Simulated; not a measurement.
**Run report: CH4BrGa, geometry relaxation**

The run: geometry relaxation of CH4BrGa. Method and program: RKS PBE0-D4/def2-SVP.

The input holds or restrains some coordinates. Forces given for the steps count only the free coordinates. Figures and captions count atoms from 1; the log counts them from 0 in places.

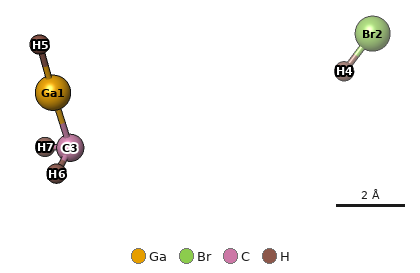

The structure as given in the input (ball-and-stick view, seen at a tilt; atoms are numbered from 1 in the order of the input). Sticks mark near contacts. Bond lengths as drawn: Br–H 1.40 Å, C–Ga 1.96 Å, C–H 1.11 Å and Ga–H 1.70 Å.

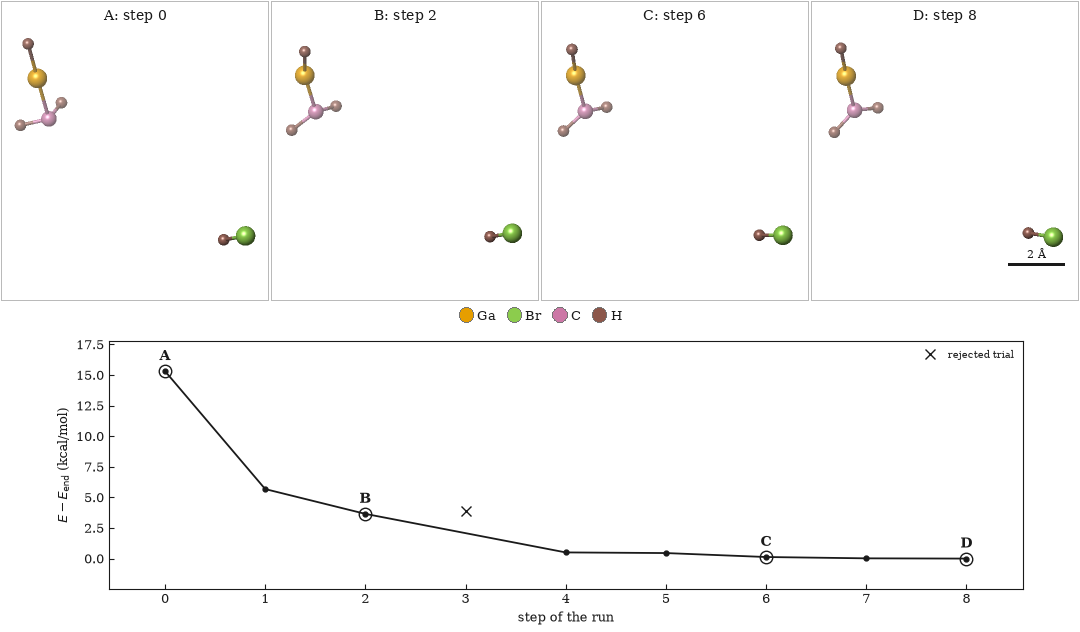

Frames of the restrained relaxation (ball-and-stick view, seen at a tilt) above the curves, on which the letters mark them (the first geometry is step 0 here and step 1 in the log).

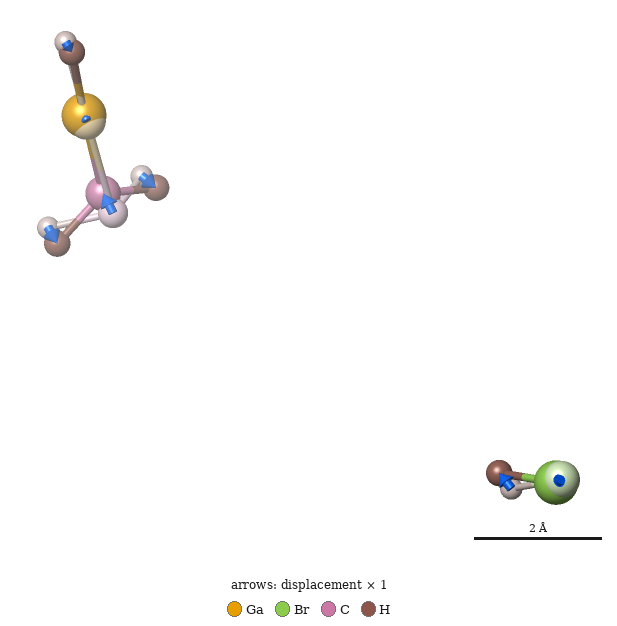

Start (faint) and end (solid) with the displacements as blue arrows, at true length (ball-and-stick view, seen at a tilt). The two geometries are laid on each other by the best rigid fit. The energy falls by 15.3 kcal/mol in 8 geometry steps. The largest force component goes from 1.7 to 0.015 eV/Å. The line search rejected the trial step at point 3 (counted from 0) and went back. C3 moves most after the best rigid fit: 0.35 Å. Largest moves by element: C 0.35 Å, H 0.32 Å, Br 0.17 Å, Ga 0.10 Å. Among the contacts that change: Ga1–C3 1.959 → 1.778 Å, Ga1–H5 1.696 → 1.536 Å, C3–H6 1.114 → 1.094 Å. Among the angles that change: Ga1–C3–H6 99.7° → 121.0°, H6–C3–H7 103.8° → 117.1°, C3–Ga1–H5 178.4° → 175.3°. (Atoms are counted from 1 in the order of the input.)

These pictures come from the run below.

## Input
```yaml
crystal:
  periodic: [false, false, false]
  atoms:
    - {symbol: Ga, position_ang: [-1.418800, -0.213600, -2.604000]}
    - {symbol: Br, position_ang: [1.459400, 2.447900, 7.071700]}
    - {symbol: C, position_ang: [0.148800, -1.303000, -2.165600]}
    - {symbol: H, position_ang: [1.858700, 1.462500, 6.158100]}
    - {symbol: H, position_ang: [-2.780200, 0.741700, -2.937000]}
    - {symbol: H, position_ang: [-0.151800, -2.264100, -2.641000]}
    - {symbol: H, position_ang: [0.883900, -0.871400, -2.882300]}
basis:
  gaussian: {orbitals: def2-SVP}
hamiltonian: {xc: pbe0, dispersion: d4}
relax: {f_tol: 0.04, max_steps: 150, escape_saddle: false, constraints: [{distance: [1, 3]}, {distance: [0, 1]}, {distance: [2, 3]}]}
```

Command:
```bash
dft run in.yaml --threads 4 --pin off --events-out ev --progress --plain --max-ram 9574MiB
```

## What the program printed
```
Functional definition: PBE0
  name "PBE0"
  cite "Adamo & Barone, J. Chem. Phys. 110, 6158 (1999) doi:10.1063/1.478522"
  cite "Perdew, Burke & Ernzerhof, Phys. Rev. Lett. 77, 3865 (1996) doi:10.1103/PhysRevLett.77.3865"
  parent pbe
  parameter a = 0.25
  parameter kappa = 0.804
  parameter beta = 0.06672455060314922
  exchange = (1 - a)*pbe_x(kappa = kappa, mu = beta*pi^2/3) + a*exact_x
  correlation = pbe_c(beta = beta)
1049 factors; integrals over basis functions are off by at most 2.8e-4 eV
mean field evaluation 1: about -123481.5681 eV, gradient 5.8e1 eV
mean field evaluation 2: about -123424.4111 eV, gradient 1.2e2 eV
mean field evaluation 4: about -123490.7565 eV, gradient 8.4e0 eV
mean field evaluation 8: about -123491.0374 eV, gradient 2.9e-1 eV
mean field evaluation 16: about -123491.0376 eV, gradient 2.7e-5 eV
mean field -123491.03762945 eV, -4538.2119276504 hartree, gradient 2.7e-5 eV, S^2 0.000000; 0 other end points of the search recorded, 0 dependent functions left out
the calculation of the forces begins
reference -123491.03766798 eV, -4538.2119290666 hartree; 38, 38 occupied and 60, 60 virtual orbitals, 1049 factors
relax step   1: F+E_penalty+E_count = -123491.09181108 eV  Δ(F+E_penalty+E_count) = +0.000e0 eV  max|allowed force component| = 1.699e0 eV/Å  Δτ_max = 0.0000 Å  (28 SCF iters, accepted)
  distance Br 1 - H 3 held at 1.401827 Å   reaction = -7.6026e-1 eV/Å
  distance Ga 0 - Br 1 held at 10.439674 Å   reaction = -4.3722e-2 eV/Å
  distance C 2 - H 3 held at 8.936203 Å   reaction = -5.4356e-1 eV/Å
these checks for a lower state are left out or cut short: starts, cluster_reference, orbital_swaps, neighbouring_geometries, increment
1049 factors; integrals over basis functions are off by at most 3.1e-4 eV
mean field -123491.45521845 eV, -4538.2272737631 hartree, gradient 7.5e-6 eV, S^2 0.000000; 0 other end points of the search recorded, 0 dependent functions left out
the calculation of the forces begins
reference -123491.45525727 eV, -4538.2272751898 hartree; 38, 38 occupied and 60, 60 virtual orbitals, 1049 factors
relax step   2: F+E_penalty+E_count = -123491.50977117 eV  Δ(F+E_penalty+E_count) = -4.180e-1 eV  max|allowed force component| = 7.483e-1 eV/Å  Δτ_max = 0.1905 Å  (31 SCF iters, accepted)
  distance Br 1 - H 3 held at 1.401827 Å   reaction = -9.4649e-1 eV/Å
  distance Ga 0 - Br 1 held at 10.439674 Å   reaction = +1.7002e-1 eV/Å
  distance C 2 - H 3 held at 8.936203 Å   reaction = -8.2662e-1 eV/Å
these checks for a lower state are left out or cut short: starts, cluster_reference, orbital_swaps, neighbouring_geometries, increment
1049 factors; integrals over basis functions are off by at most 3.4e-4 eV
mean field -123491.54272821 eV, -4538.2304896877 hartree, gradient 1.7e-5 eV, S^2 0.000000; 0 other end points of the search recorded, 0 dependent functions left out
the calculation of the forces begins
reference -123491.54276689 eV, -4538.2304911090 hartree; 38, 38 occupied and 60, 60 virtual orbitals, 1049 factors
relax step   3: F+E_penalty+E_count = -123491.59769843 eV  Δ(F+E_penalty+E_count) = -8.793e-2 eV  max|allowed force component| = 2.518e0 eV/Å  Δτ_max = 0.1779 Å  (31 SCF iters, accepted)
  distance Br 1 - H 3 held at 1.401827 Å   reaction = -7.1909e-1 eV/Å
  distance Ga 0 - Br 1 held at 10.439674 Å   reaction = -2.0247e-2 eV/Å
  distance C 2 - H 3 held at 8.936203 Å   reaction = -4.1819e-1 eV/Å
these checks for a lower state are left out or cut short: starts, cluster_reference, orbital_swaps, neighbouring_geometries, increment
1049 factors; integrals over basis functions are off by at most 3.5e-4 eV
mean field evaluation 32: about -123491.0203 eV, gradient 1.5e1 eV
mean field -123491.53195487 eV, -4538.2300937747 hartree, gradient 9.3e-6 eV, S^2 0.000000; 0 other end points of the search recorded, 0 dependent functions left out
the calculation of the forces begins
reference -123491.53199401 eV, -4538.2300952131 hartree; 38, 38 occupied and 60, 60 virtual orbitals, 1049 factors
relax step   4: F+E_penalty+E_count = -123491.58650125 eV  Δ(F+E_penalty+E_count) = +1.120e-2 eV  max|allowed force component| = 1.019e0 eV/Å  Δτ_max = 0.2000 Å  (32 SCF iters, rejected (line search))
  distance Br 1 - H 3 held at 1.401827 Å   reaction = -6.3485e-1 eV/Å
  distance Ga 0 - Br 1 held at 10.439674 Å   reaction = +3.3402e-1 eV/Å
  distance C 2 - H 3 held at 8.936203 Å   reaction = +1.3932e-1 eV/Å
these checks for a lower state are left out or cut short: starts, cluster_reference, orbital_swaps, neighbouring_geometries, increment
1049 factors; integrals over basis functions are off by at most 3.2e-4 eV
mean field -123491.67957062 eV, -4538.2355185536 hartree, gradient 1.5e-5 eV, S^2 0.000000; 0 other end points of the search recorded, 0 dependent functions left out
the calculation of the forces begins
reference -123491.67960937 eV, -4538.2355199774 hartree; 38, 38 occupied and 60, 60 virtual orbitals, 1049 factors
relax step   5: F+E_penalty+E_count = -123491.73429207 eV  Δ(F+E_penalty+E_count) = -1.366e-1 eV  max|allowed force component| = 2.265e-1 eV/Å  Δτ_max = 0.0916 Å  (32 SCF iters, accepted)
  distance Br 1 - H 3 held at 1.401827 Å   reaction = -6.8503e-1 eV/Å
  distance Ga 0 - Br 1 held at 10.439674 Å   reaction = +1.0636e-1 eV/Å
  distance C 2 - H 3 held at 8.936203 Å   reaction = -2.0544e-1 eV/Å
these checks for a lower state are left out or cut short: starts, cluster_reference, orbital_swaps, neighbouring_geometries, increment
1049 factors; integrals over basis functions are off by at most 3.2e-4 eV
mean field -123491.68188435 eV, -4538.2356035814 hartree, gradient 7.0e-5 eV, S^2 0.000000; 0 other end points of the search recorded, 0 dependent functions left out
the calculation of the forces begins
reference -123491.68192316 eV, -4538.2356050078 hartree; 38, 38 occupied and 60, 60 virtual orbitals, 1049 factors
relax step   6: F+E_penalty+E_count = -123491.73657123 eV  Δ(F+E_penalty+E_count) = -2.279e-3 eV  max|allowed force component| = 1.352e-1 eV/Å  Δτ_max = 0.0467 Å  (26 SCF iters, accepted)
  distance Br 1 - H 3 held at 1.401827 Å   reaction = -6.4650e-1 eV/Å
  distance Ga 0 - Br 1 held at 10.439674 Å   reaction = +1.4355e-1 eV/Å
  distance C 2 - H 3 held at 8.936203 Å   reaction = -7.0767e-2 eV/Å
these checks for a lower state are left out or cut short: starts, cluster_reference, orbital_swaps, neighbouring_geometries, increment
1049 factors; integrals over basis functions are off by at most 3.0e-4 eV
mean field -123491.69586720 eV, -4538.2361174417 hartree, gradient 9.2e-6 eV, S^2 0.000000; 0 other end points of the search recorded, 0 dependent functions left out
the calculation of the forces begins
reference -123491.69590602 eV, -4538.2361188683 hartree; 38, 38 occupied and 60, 60 virtual orbitals, 1049 factors
relax step   7: F+E_penalty+E_count = -123491.75059223 eV  Δ(F+E_penalty+E_count) = -1.402e-2 eV  max|allowed force component| = 7.459e-2 eV/Å  Δτ_max = 0.1507 Å  (30 SCF iters, accepted)
  distance Br 1 - H 3 held at 1.401827 Å   reaction = -6.0549e-1 eV/Å
  distance Ga 0 - Br 1 held at 10.439674 Å   reaction = +2.3238e-2 eV/Å
  distance C 2 - H 3 held at 8.936203 Å   reaction = -7.4085e-2 eV/Å
these checks for a lower state are left out or cut short: starts, cluster_reference, orbital_swaps, neighbouring_geometries, increment
1049 factors; integrals over basis functions are off by at most 3.1e-4 eV
mean field evaluation 64: about -123491.7006 eV, gradient 2.1e-5 eV
mean field -123491.70064541 eV, -4538.2362930376 hartree, gradient 2.1e-5 eV, S^2 0.000000; 0 other end points of the search recorded, 0 dependent functions left out
the calculation of the forces begins
reference -123491.70068442 eV, -4538.2362944714 hartree; 38, 38 occupied and 60, 60 virtual orbitals, 1049 factors
relax step   8: F+E_penalty+E_count = -123491.75528380 eV  Δ(F+E_penalty+E_count) = -4.692e-3 eV  max|allowed force component| = 9.242e-2 eV/Å  Δτ_max = 0.0753 Å  (30 SCF iters, accepted)
  distance Br 1 - H 3 held at 1.401827 Å   reaction = -5.7177e-1 eV/Å
  distance Ga 0 - Br 1 held at 10.439674 Å   reaction = +6.7956e-3 eV/Å
  distance C 2 - H 3 held at 8.936203 Å   reaction = -7.7954e-3 eV/Å
these checks for a lower state are left out or cut short: starts, cluster_reference, orbital_swaps, neighbouring_geometries, increment
1049 factors; integrals over basis functions are off by at most 3.0e-4 eV
mean field -123491.70148241 eV, -4538.2363237969 hartree, gradient 7.6e-5 eV, S^2 0.000000; 0 other end points of the search recorded, 0 dependent functions left out
the calculation of the forces begins
reference -123491.70152145 eV, -4538.2363252317 hartree; 38, 38 occupied and 60, 60 virtual orbitals, 1049 factors
relax step   9: F+E_penalty+E_count = -123491.75616678 eV  Δ(F+E_penalty+E_count) = -8.830e-4 eV  max|allowed force component| = 1.546e-2 eV/Å  Δτ_max = 0.0184 Å  (29 SCF iters, accepted)
  distance Br 1 - H 3 held at 1.401827 Å   reaction = -5.7001e-1 eV/Å
  distance Ga 0 - Br 1 held at 10.439674 Å   reaction = +5.3400e-3 eV/Å
  distance C 2 - H 3 held at 8.936203 Å   reaction = -5.1658e-3 eV/Å
1049 factors; integrals over basis functions are off by at most 3.0e-4 eV
mean field -123491.70148241 eV, -4538.2363237969 hartree, gradient 7.6e-5 eV, S^2 0.000000; 1 other end points of the search recorded, 0 dependent functions left out
the calculation of the forces begins
reference -123491.70152145 eV, -4538.2363252317 hartree; 38, 38 occupied and 60, 60 virtual orbitals, 1049 factors
Total energy: -123491.75620582 eV, -4538.2383348453 hartree
Atom 0 at    -1.427219    -0.207405    -2.707397 Å, force     0.003049     0.016769     0.001406 eV/Å
Atom 1 at     1.468293     2.343034     6.993018 Å, force    -0.079114     0.339626     0.444427 eV/Å
Atom 2 at     0.014628    -1.217471    -2.461645 Å, force    -0.006580    -0.012415    -0.001966 eV/Å
Atom 3 at     1.664311     1.500728     5.889743 Å, force     0.078946    -0.340148    -0.445485 eV/Å
Atom 4 at    -2.669397     0.691142    -2.796760 Å, force    -0.010006    -0.000098    -0.001991 eV/Å
Atom 5 at    -0.072040    -2.299139    -2.324001 Å, force     0.010639    -0.001586     0.002848 eV/Å
Atom 6 at     1.021424    -0.810889    -2.593058 Å, force     0.003066    -0.002148     0.000761 eV/Å
Dipole moment:    -0.262654     0.066011    -0.243916 e Å
```

## Trajectory as extended XYZ (Å, eV, eV/Å), 9 frames, from step=1 to step=9
```
7
Properties=species:S:1:pos:R:3:forces:R:3 step=1 energy=-123491.09181
Ga   -1.4188   -0.2136   -2.6040    0.5731  -0.4727  -0.2828
Br    1.4594    2.4479    7.0717   -0.1611   0.3976   0.3686
C     0.1488   -1.3030   -2.1656   -1.8031   1.1658  -1.0250
H     1.8587    1.4625    6.1581    0.1609  -0.3983  -0.3702
H    -2.7802    0.7417   -2.9370    1.0350  -0.6665   0.6016
H    -0.1518   -2.2641   -2.6410   -0.0346  -0.1925   0.3846
H     0.8839   -0.8714   -2.8823    0.2298   0.1667   0.3232
7
Properties=species:S:1:pos:R:3:forces:R:3 step=2 energy=-123491.50977
Ga   -1.3653   -0.2256   -2.7011    0.7024  -0.7036   0.0793
Br    1.3017    2.5190    7.0118   -0.1633   0.3988   0.3661
C     0.1109   -1.2765   -2.2280   -0.6202   0.3916  -1.4720
H     1.7071    1.5304    6.1044    0.1631  -0.3994  -0.3676
H    -2.6554    0.6670   -2.8140    0.2086  -0.0463   0.2316
H    -0.0947   -2.3359   -2.5626    0.1576   0.6291   0.4738
H     0.9957   -0.8784   -2.8107   -0.4481  -0.2700   0.6888
7
Properties=species:S:1:pos:R:3:forces:R:3 step=3 energy=-123491.59770
Ga   -1.3686   -0.2909   -2.8016   -1.0821   0.9806  -0.1589
Br    1.2163    2.5317    6.9112   -0.1648   0.3994   0.3644
C     0.0430   -1.2241   -2.3406    2.4443  -1.9558  -0.5861
H     1.6262    1.5408    6.0083    0.1645  -0.3997  -0.3655
H    -2.5731    0.6840   -2.6572    0.0755  -0.1630  -0.0781
H    -0.0315   -2.3701   -2.4357    0.0706   1.5280   0.2706
H     1.0877   -0.8713   -2.6846   -1.5079  -0.3895   0.5536
7
Properties=species:S:1:pos:R:3:forces:R:3 step=4 energy=-123491.58650 accepted=F
Ga   -1.4031   -0.1991   -2.9022    0.8932  -0.9353   0.6620
Br    1.3064    2.4141    6.8352   -0.1359   0.3817   0.3936
C     0.0409   -1.2648   -2.4975   -0.9684   0.9867   0.2211
H     1.6443    1.4670    5.8585    0.1356  -0.3821  -0.3945
H    -2.5938    0.7099   -2.5327   -0.0251   0.0817  -0.2995
H    -0.0249   -2.3275   -2.2403   -0.0254   0.0151  -0.3531
H     1.0302   -0.7995   -2.5211    0.1259  -0.1478  -0.2296
7
Properties=species:S:1:pos:R:3:forces:R:3 step=5 energy=-123491.73429
Ga   -1.3900   -0.2422   -2.7947    0.0665  -0.0176   0.1215
Br    1.2840    2.4716    6.9250   -0.1540   0.3931   0.3758
C     0.0468   -1.2331   -2.3601    0.1470  -0.1582  -0.3175
H     1.6668    1.4965    5.9934    0.1537  -0.3935  -0.3770
H    -2.6097    0.7002   -2.6739    0.0036  -0.0175  -0.0305
H    -0.0371   -2.3329   -2.4189   -0.0192   0.2265   0.0929
H     1.0392   -0.8602   -2.6709   -0.1977  -0.0328   0.1347
7
Properties=species:S:1:pos:R:3:forces:R:3 step=6 energy=-123491.73657
Ga   -1.3987   -0.2370   -2.8208    0.1721  -0.0613   0.2135
Br    1.2883    2.4559    6.9011   -0.1491   0.3900   0.3808
C     0.0422   -1.2289   -2.4013    0.0012  -0.0225  -0.0768
H     1.6589    1.4884    5.9568    0.1488  -0.3904  -0.3819
H    -2.6096    0.7043   -2.6362   -0.0040  -0.0277  -0.1029
H    -0.0334   -2.3252   -2.3729   -0.0478   0.0959  -0.0205
H     1.0524   -0.8576   -2.6268   -0.1212   0.0159  -0.0122
7
Properties=species:S:1:pos:R:3:forces:R:3 step=7 energy=-123491.75059
Ga   -1.4216   -0.2138   -2.7427    0.0683  -0.0206   0.0020
Br    1.4117    2.3937    6.9609   -0.1217   0.3725   0.4073
C     0.0177   -1.2124   -2.4029   -0.0360  -0.0350  -0.1055
H     1.7140    1.4699    5.9508    0.1214  -0.3730  -0.4084
H    -2.6550    0.6987   -2.7342   -0.0746   0.0489   0.0133
H    -0.0821   -2.3030   -2.3862    0.0136  -0.0146   0.0529
H     1.0153   -0.8330   -2.6458    0.0290   0.0218   0.0385
7
Properties=species:S:1:pos:R:3:forces:R:3 step=8 energy=-123491.75528
Ga   -1.4264   -0.2038   -2.7142   -0.0197   0.0097   0.0117
Br    1.4610    2.3508    6.9876   -0.0841   0.3446   0.4397
C     0.0154   -1.2175   -2.4559    0.0153  -0.0080  -0.0118
H     1.6694    1.4962    5.8961    0.0839  -0.3451  -0.4408
H    -2.6773    0.6980   -2.7817    0.0924  -0.0629   0.0022
H    -0.0683   -2.3027   -2.3311   -0.0267   0.0511  -0.0041
H     1.0263   -0.8210   -2.6009   -0.0612   0.0107   0.0031
7
Properties=species:S:1:pos:R:3:forces:R:3 step=9 energy=-123491.75617
Ga   -1.4272   -0.2074   -2.7074    0.0030   0.0168   0.0014
Br    1.4683    2.3430    6.9930   -0.0791   0.3396   0.4444
C     0.0146   -1.2175   -2.4616   -0.0066  -0.0124  -0.0020
H     1.6643    1.5007    5.8897    0.0789  -0.3401  -0.4455
H    -2.6694    0.6911   -2.7968   -0.0100  -0.0001  -0.0020
H    -0.0720   -2.2991   -2.3240    0.0106  -0.0016   0.0028
H     1.0214   -0.8109   -2.5931    0.0031  -0.0021   0.0008
```

## Summary

| quantity | value |
| --- | --- |
| outcome | converged under the restraints of the input |
| total energy | −123491.7562 eV |
| mean-field energy | −123491.7015 eV |
| dispersion energy | −0.0547 eV |
| SCF solution under orbital rotations | stable |
| largest force (length of the vector) at the end, held atoms and coordinates included | 0.566 eV/Å |
| dipole moment | 1.75 D |
| hardware | 4 threads of Arm Neoverse V1, 23 GiB of memory available, shared host |
| wall time | 13 s (CPU time 41 s) |
| peak memory | 0.21 GiB |
